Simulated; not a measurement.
# Run report: Si₃H₇ClO₃, single-point calculation

System: Si₃H₇ClO₃.
Method: RKS PBE-QIDH (frozen core)/def2-TZVPP.

The geometry comes from this level: PBE0-D4/def2-TZVP.

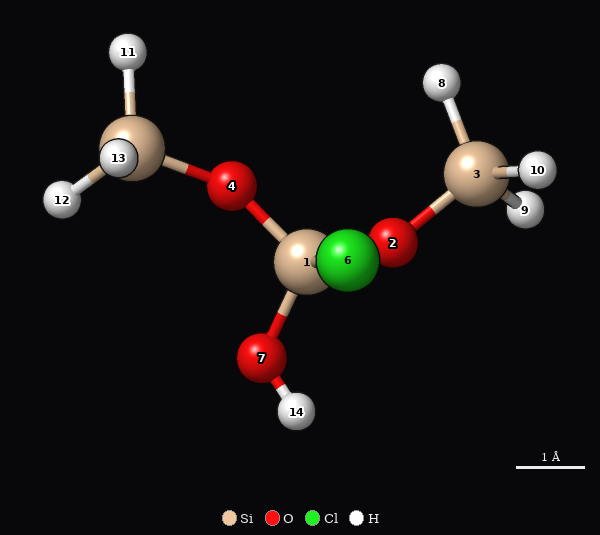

Fig. 1: The input geometry (ball-and-stick view, seen at a tilt; atoms are numbered from 1 in the order of the input).

## The input
```yaml
crystal:
  periodic: [false, false, false]
  atoms:
    - {symbol: Si, position_ang: [0.730753, -1.211990, 0.584110]}
    - {symbol: O, position_ang: [0.899646, 0.124950, 1.463036]}
    - {symbol: Si, position_ang: [0.262426, 1.056183, 2.657111]}
    - {symbol: O, position_ang: [-0.584844, -1.115106, -0.329444]}
    - {symbol: Si, position_ang: [-1.537881, -1.861745, -1.440227]}
    - {symbol: Cl, position_ang: [0.553413, -2.796669, 1.871721]}
    - {symbol: O, position_ang: [2.000959, -1.435176, -0.396675]}
    - {symbol: H, position_ang: [-1.119149, 1.463278, 2.298893]}
    - {symbol: H, position_ang: [1.123764, 2.254028, 2.795412]}
    - {symbol: H, position_ang: [0.243569, 0.296820, 3.931890]}
    - {symbol: H, position_ang: [-2.867631, -1.208172, -1.400531]}
    - {symbol: H, position_ang: [-0.941704, -1.711316, -2.790182]}
    - {symbol: H, position_ang: [-1.670635, -3.302368, -1.107659]}
    - {symbol: H, position_ang: [2.861829, -1.582491, -0.003124]}
basis:
  gaussian: {orbitals: def2-TZVPP}
hamiltonian: {xc: {name: PBE-QIDH}}
```

Run on 4 CPU threads, shared host.

Run as:
```bash
dft run in.yaml --threads 4 --pin off --events-out ev --progress --plain --max-ram 66560MiB --backend cuda --devices 0, --max-vram 37GiB
```

## Log
```
Functional definition: PBE-QIDH
  name "PBE-QIDH"
  cite "Brémond, Sancho-García, Pérez-Jiménez & Adamo, J. Chem. Phys. 141, 031101 (2014) doi:10.1063/1.4890314"
  cite "Perdew, Burke & Ernzerhof, Phys. Rev. Lett. 77, 3865 (1996) doi:10.1103/PhysRevLett.77.3865"
  parameter a = 3^(-1/3)
  parameter c = 1/3
  exchange = (1 - a)*pbe_x + a*exact_x
  correlation = (1 - c)*pbe_c + c*(mp2_os + mp2_ss)
2113 factors; integrals over basis functions are off by at most 8.6e-4 eV
mean field evaluation 1: about -42372.2724 eV, gradient 6.6e1 eV
mean field evaluation 2: about -42372.6064 eV, gradient 6.6e1 eV
mean field evaluation 4: about -42379.4518 eV, gradient 3.7e0 eV
mean field evaluation 8: about -42379.5104 eV, gradient 2.9e-1 eV
mean field evaluation 16: about -42379.5106 eV, gradient 1.1e-4 eV
mean field -42379.51064226 eV, -1557.4182902389 hartree, gradient 2.3e-6 eV, S^2 0.000000; 0 other end points of the search recorded, 0 dependent functions left out
23 core orbitals not correlated: weight in the atoms' cores, before any rotation towards them, 1.000 or more for the frozen orbitals, at most 0.000 for the correlated occupied ones
reference -42379.51065992 eV, -1557.4182908881 hartree; 22, 22 occupied and 314, 314 virtual orbitals, 2113 factors
second order -38.23438151 eV of doubles, -0.00000000 eV of singles
Total energy: -42392.25545376 eV, -1557.8866534229 hartree
```

## Summary

| quantity | value |
| --- | --- |
| outcome | converged |
| total energy | −42392.2555 eV |
| mean-field energy | −42379.5107 eV |
| SCF solution under orbital rotations | stable |
| wall time | 13 s (CPU time 10 s) |
| peak memory | 1.5 GiB |

Hardware: one NVIDIA H100 GPU, with 4 threads of AMD EPYC 7R13. The machine and GPU were shared, and the program was a development build.
